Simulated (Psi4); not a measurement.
# One shape, several levels: [C3H3]+ (SMILES c1c[cH+]1)

Wanted: a comparison of 3 runs (HF/STO-3G, PBE0/def2-SVP, B2PLYP/def2-SVPD) of [C3H3]+. 

The calculation is run with Psi4 1.11.

1 further run of the same task is left out (set aside as unsound or not needed).

**Experimental background.**

For mass-selected c-C₃H₂D⁺ ions in a 4 K trap, infrared/millimetre-wave double resonance gives ground-state rotational constants A₀ = 30747.25030 ± 0.00085, B₀ = 25465.51589 ± 0.00040 and C₀ = 13897.86084 ± 0.00023 MHz [1]. A calculation must use the masses of this isotopologue. The constants include zero-point vibrational averaging, so their precision far exceeds what a comparison with equilibrium constants can test.

Leak-out spectroscopy in the same trap places the band origin of the symmetric C–H stretch, ν₁, at 3168.565 cm⁻¹ [1]. This is an anharmonic fundamental; a harmonic frequency should lie higher, by roughly 100 cm⁻¹.

In the ν₁ = 1 state the constants are A = 30586.58 ± 0.69, B = 25421.40 ± 0.56 and C = 13859.82 ± 0.24 MHz, from a fit with the distortion constants held at their ground-state values [1]. They lie below the ground-state constants by 160.67, 44.12 and 38.04 MHz respectively, and these differences can be compared with calculated vibration–rotation corrections for ν₁.

Sources

[1] "High-resolution rovibrational and rotational spectroscopy of the singly deuterated cyclopropenyl cation, c-C3H2D+" (2023, doi:10.1039/d3fd00068k)

The runs below aren't set against these values.

### 1 The molecule

[C3H3]+ has 6 atoms, charge +1, and is taken as a singlet. SMILES: `c1c[cH+]1`. The shape is that of a GFN2-xTB optimisation.

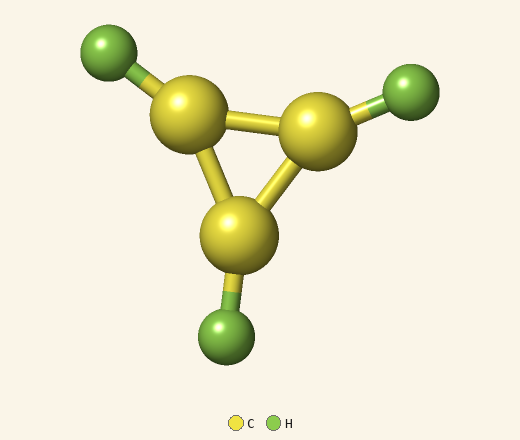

The structure, seen from a chosen angle (carbon yellow, hydrogen green).

### 2 Energy and gradient at HF/STO-3G (run 1)

The input, input.json:

```json
{
  "schema_name": "qcschema_input",
  "schema_version": 1,
  "molecule": {
    "schema_name": "qcschema_molecule",
    "schema_version": 2,
    "symbols": ["C", "C", "C", "H", "H", "H"],
    "geometry": [-1.37177109, -0.169773, -0.59184332, 1.15250617, 0.39769286, -0.87959192, 0.21839565, -0.22826002, 1.46890301, -3.22287121, -0.39491497, -1.39042269, 2.71281524, 0.93507428, -2.05931015, 0.51092525, -0.53983806, 3.45224617],
    "molecular_charge": 1,
    "molecular_multiplicity": 1,
    "fix_symmetry": "c1",
    "fix_com": true,
    "fix_orientation": true
  },
  "driver": "gradient",
  "model": {
    "method": "hf",
    "basis": "STO-3G"
  },
  "keywords": {
    "puream": true,
    "e_convergence": 1e-09,
    "d_convergence": 1e-08,
    "scf_type": "pk",
    "scf_properties": ["MULLIKEN_CHARGES", "LOWDIN_CHARGES", "DIPOLE"]
  }
}
```

On the command line:

```console
psi4 --qcschema input.json -n 1 --memory 1600MB
```

stdout:

```text
[...]
  Running in c1 symmetry.
[...]
  Nuclear repulsion =   58.886585008391030
[...]
  Multiplicity = 1
[...]
  Nalpha       = 10
  Nbeta        = 10
[...]
    Number of basis functions: 18
[...]
   @RHF iter   1:  -113.58216776655294   -1.71362e+00   1.23960e-02 DIIS/ADIIS
[...]
   @RHF iter   9:  -113.61906406526663   -1.70530e-13   2.27550e-09 DIIS
[...]
  @RHF Final Energy:  -113.61906406526663
   => Energetics <=
    Nuclear Repulsion Energy =             58.8865850083910303
    One-Electron Energy =                -262.3322466108458570
    Two-Electron Energy =                  89.8265975371882064
    Total Energy =                       -113.6190640652666275
[...]
 Multipole Moments:
 ------------------------------------------------------------------------------------
     Multipole            Electronic (a.u.)      Nuclear  (a.u.)        Total (a.u.)
 ------------------------------------------------------------------------------------
 L = 1.  Multiply by 2.5417464519 to convert [e a0] to [Debye]
 Dipole X            :          0.0045796           -0.0043463            0.0002333
 Dipole Y            :          0.0016362           -0.0017197           -0.0000835
 Dipole Z            :          0.0131779           -0.0126800            0.0004979
 Magnitude           :                                                    0.0005561
[...]
  Mulliken Charges: (a.u.)
   Center  Symbol    Alpha    Beta     Spin     Total
       1     C     2.94900  2.94900  0.00000  0.10200
       2     C     2.94898  2.94898  0.00000  0.10203
       3     C     2.94896  2.94896  0.00000  0.10209
       4     H     0.38436  0.38436  0.00000  0.23127
       5     H     0.38436  0.38436  0.00000  0.23129
       6     H     0.38434  0.38434  0.00000  0.23132
   Total alpha = 10.00000, Total beta = 10.00000, Total charge =  1.00000
  Lowdin Charges: (a.u.)
   Center  Symbol    Alpha    Beta     Spin     Total
[...]
  -Total Gradient:
     Atom            X                  Y                   Z
    ------   -----------------  -----------------  -----------------
       1       -0.021926438228    -0.002967206827    -0.009352335878
       2        0.018115593162     0.006370747550    -0.014619170277
       3        0.003714032482    -0.003385538806     0.023643667554
       4        0.018888117636     0.002427002207     0.008116156082
       5       -0.015728391331    -0.005466159034     0.012282082470
       6       -0.003062913721     0.003021154910    -0.020070399951
[...]
```

The result, in JSON:

```text
{
 "driver": "gradient",
 "model": {
  "method": "hf",
  "basis": "STO-3G"
 },
 "success": true,
 "return_result": [-0.021926438227928835, -0.002967206826675152, -0.009352335878351409, 0.01811559316218131, 0.0063707475503815, -0.014619170277085064, 0.003714032482402263, -0.0033855388063718864, 0.02364366755395636, 0.018888117636217283, 0.002427002207059284, 0.008116156081650922, -0.01572839133138676, -0.005466159034056728, 0.01228208247036483, -0.003062913721435641, 0.003021154909677505, -0.02007039995061838],
 "properties": {
  "calcinfo_nbasis": 18,
  "calcinfo_nmo": 18,
  "calcinfo_nalpha": 10,
  "calcinfo_nbeta": 10,
  "calcinfo_natom": 6,
  "nuclear_repulsion_energy": 58.88658500839103,
  "return_energy": -113.61906406526663,
  "return_gradient": [-0.021926438227928835, -0.002967206826675152, -0.009352335878351409, 0.01811559316218131, 0.0063707475503815, -0.014619170277085064, 0.003714032482402263, -0.0033855388063718864, 0.02364366755395636, 0.018888117636217283, 0.002427002207059284, 0.008116156081650922, -0.01572839133138676, -0.005466159034056728, 0.01228208247036483, -0.003062913721435641, 0.003021154909677505, -0.02007039995061838],
  "scf_one_electron_energy": -262.33224661084586,
  "scf_two_electron_energy": 89.8265975371882,
  "scf_dipole_moment": [0.00023328119282284288, -8.350888584135463e-05, 0.0004978725538238304],
  "scf_total_energy": -113.61906406526663,
  "scf_total_gradient": [-0.021926438227928835, -0.002967206826675152, -0.009352335878351409, 0.01811559316218131, 0.0063707475503815, -0.014619170277085064, 0.003714032482402263, -0.0033855388063718864, 0.02364366755395636, 0.018888117636217283, 0.002427002207059284, 0.008116156081650922, -0.01572839133138676, -0.005466159034056728, 0.01228208247036483, -0.003062913721435641, 0.003021154909677505, -0.02007039995061838],
  "scf_iterations": 9
 }
}
```

Run time: 1.8 s. Hardware: 1 thread of AMD EPYC 7B13 (Zen 3), shared host; peak memory 0.18 GiB.

### 3 Energy and forces at PBE0/def2-SVP (run 2)

The input, calc.inp:

```
memory 1.6 GB

molecule m {
  1 1
  C     -0.725910    -0.089840    -0.313190
  C      0.609880     0.210450    -0.465460
  C      0.115570    -0.120790     0.777310
  H     -1.705470    -0.208980    -0.735780
  H      1.435560     0.494820    -1.089740
  H      0.270370    -0.285670     1.826850
  symmetry c1
  no_reorient
  no_com
}

set globals {
  basis def2-SVP
  reference rks
  puream true
  e_convergence 1e-09
  d_convergence 1e-08
  scf_type pk
  dft_radial_points 99
  dft_spherical_points 590
}

e_tot, wfn = gradient('pbe0', return_wfn=True)
oeprop(wfn, 'WIBERG_LOWDIN_INDICES', 'QUADRUPOLE', 'MULLIKEN_CHARGES', title='PBE0')
print_variables()
```

On the command line:

```console
psi4 calc.inp calc.out -n 1
```

calc.out:

```text
[...]
  Running in c1 symmetry.
[...]
  Nuclear repulsion =   58.886584929216035
[...]
  Multiplicity = 1
[...]
  Nalpha       = 10
  Nbeta        = 10
[...]
    Number of basis functions: 57
[...]
   @RKS iter   1:  -115.44918246758056    3.05363e-02   5.45759e-03 ADIIS/DIIS
[...]
   @RKS iter   8:  -115.50188523733101   -6.01119e-12   2.20541e-09 DIIS
[...]
    Orbital Energies [Eh]
    ---------------------
    Doubly Occupied:
       1A    -10.579563     2A    -10.578703     3A    -10.578676
       4A     -1.239191     5A     -0.875157     6A     -0.875057
       7A     -0.818211     8A     -0.677737     9A     -0.655564
      10A     -0.655240
[...]
  @RKS Final Energy:  -115.50188523733101
   => Energetics <=
    Nuclear Repulsion Energy =             58.8865849292160348
    One-Electron Energy =                -264.5636170151896067
    Two-Electron Energy =                 102.9603141583945529
    DFT Exchange-Correlation Energy =     -12.7851673097519996
    Empirical Dispersion Energy =           0.0000000000000000
    VV10 Nonlocal Energy =                  0.0000000000000000
    Total Energy =                       -115.5018852373310096
[...]
  -Total Gradient:
     Atom            X                  Y                   Z
    ------   -----------------  -----------------  -----------------
       1       -0.034149637844    -0.004428501176    -0.014655843889
       2        0.028472599939     0.009913894138    -0.022314299390
       3        0.005600777530    -0.005470499156     0.036714031862
       4        0.014153886506     0.001824618887     0.006084868097
       5       -0.011786612765    -0.004095357202     0.009202392492
       6       -0.002291101530     0.002255829881    -0.015031169411
[...]
 Multipole Moments:
 ------------------------------------------------------------------------------------
     Multipole            Electronic (a.u.)      Nuclear  (a.u.)        Total (a.u.)
 ------------------------------------------------------------------------------------
 L = 1.  Multiply by 2.5417464519 to convert [e a0] to [Debye]
 Dipole X            :          0.0045177           -0.0043464            0.0001713
 Dipole Y            :          0.0016833           -0.0017197           -0.0000363
 Dipole Z            :          0.0130719           -0.0126801            0.0003918
 Magnitude           :                                                    0.0004292
 L = 2.  Multiply by 1.3450342976 to convert [e a0^2] to [Debye ang]
 Quadrupole XX       :        -44.9890614           37.5536483           -7.4354130
 Quadrupole XY       :         -6.5527107            7.3819200            0.8292093
[...]
```

Run time: 10 s. Hardware: 1 thread of AMD EPYC 7B13 (Zen 3), shared host; peak memory 0.76 GiB.

### 4 The energy at B2PLYP/def2-SVPD (density fitting for correlation) (run 3)

The input, c3h3.in:

```
memory 1600 MB

molecule geom {
  1 1
  C     -1.37177109    -0.16977300    -0.59184332
  C      1.15250617     0.39769286    -0.87959192
  C      0.21839565    -0.22826002     1.46890301
  H     -3.22287121    -0.39491497    -1.39042269
  H      2.71281524     0.93507428    -2.05931015
  H      0.51092525    -0.53983806     3.45224617
  units bohr
  symmetry c1
}

set puream true
set e_convergence 1e-09
set d_convergence 1e-08
set scf_type pk
set dft_radial_points 99
set dft_spherical_points 590
set num_frozen_docc 3

energy("b2plyp/def2-SVPD")
print_variables()
```

On the command line:

```console
psi4 c3h3.in c3h3.out -n 1
```

c3h3.out:

```text
[...]
  Running in c1 symmetry.
[...]
  Nuclear repulsion =   58.886585008391030
[...]
  Multiplicity = 1
[...]
  Nalpha       = 10
  Nbeta        = 10
[...]
    Number of basis functions: 84
[...]
   @RKS iter   1:  -115.37819772731544   -8.96232e-02   2.57467e-03 ADIIS/DIIS
[...]
   @RKS iter   8:  -115.40264192310693   -4.77485e-12   2.06337e-09 DIIS
[...]
    Orbital Energies [Eh]
    ---------------------
    Doubly Occupied:
       1A    -10.970813     2A    -10.969432     3A    -10.969404
       4A     -1.332071     5A     -0.943757     6A     -0.943650
       7A     -0.881229     8A     -0.705024     9A     -0.704769
      10A     -0.704455
[...]
  @RKS Final Energy:  -115.40264192310693
   => Energetics <=
    Nuclear Repulsion Energy =             58.8865850083910303
    One-Electron Energy =                -264.4780981007666583
    Two-Electron Energy =                  98.3154834051784405
    DFT Exchange-Correlation Energy =      -8.1266122359097395
    Empirical Dispersion Energy =           0.0000000000000000
    VV10 Nonlocal Energy =                  0.0000000000000000
    Total Energy =                       -115.4026419231069269
[...]
 Multipole Moments:
 ------------------------------------------------------------------------------------
     Multipole            Electronic (a.u.)      Nuclear  (a.u.)        Total (a.u.)
 ------------------------------------------------------------------------------------
 L = 1.  Multiply by 2.5417464519 to convert [e a0] to [Debye]
 Dipole X            :         -0.0003948            0.0007956            0.0004008
 Dipole Y            :         -0.0002407            0.0003027            0.0000620
 Dipole Z            :         -0.0012451            0.0023091            0.0010640
 Magnitude           :                                                    0.0011387
[...]
```

Wall time 11 s (1 thread of AMD EPYC 7B13 (Zen 3), shared host); peak memory 0.71 GiB.

### 5 The series

| run | level | integration grid | task | energy (Eh) | HOMO energy (eV) | LUMO energy (eV) | HOMO–LUMO gap (eV) | wall time |
| --- | --- | --- | --- | --- | --- | --- | --- | --- |
| 1 | HF/STO-3G | – | gradient | -113.619064 | -20.76 | -1.30 | 19.47 | 1.8 s |
| 2 | PBE0/def2-SVP | 99 radial × 590 angular | gradient | -115.501885 | -17.83 | -8.01 | 9.82 | 10 s |
| 3 | B2PLYP/def2-SVPD (density fitting for correlation) | 99 radial × 590 angular | energy | -115.523242 | -19.17 | -6.24 | 12.93 | 11 s |

### 6 Summary of results

```
                                  quantity          value
                       run 3: total energy  -115.52324 Eh
  run 3: HOMO energy (SCF part's orbitals)      -19.17 eV
  run 3: LUMO energy (SCF part's orbitals)       -6.24 eV
run 3: HOMO–LUMO gap (SCF part's orbitals)       12.93 eV
```

**Reading.** The HOMO–LUMO gap runs from 9.82 eV (PBE0/def2-SVP) to 19.47 eV (HF/STO-3G). The two ends differ in method and basis. Totals of different functionals can't be ranked against each other. In run 1 the basis is minimal, so the values are rough. All runs together took 23 s, the longest 11 s.
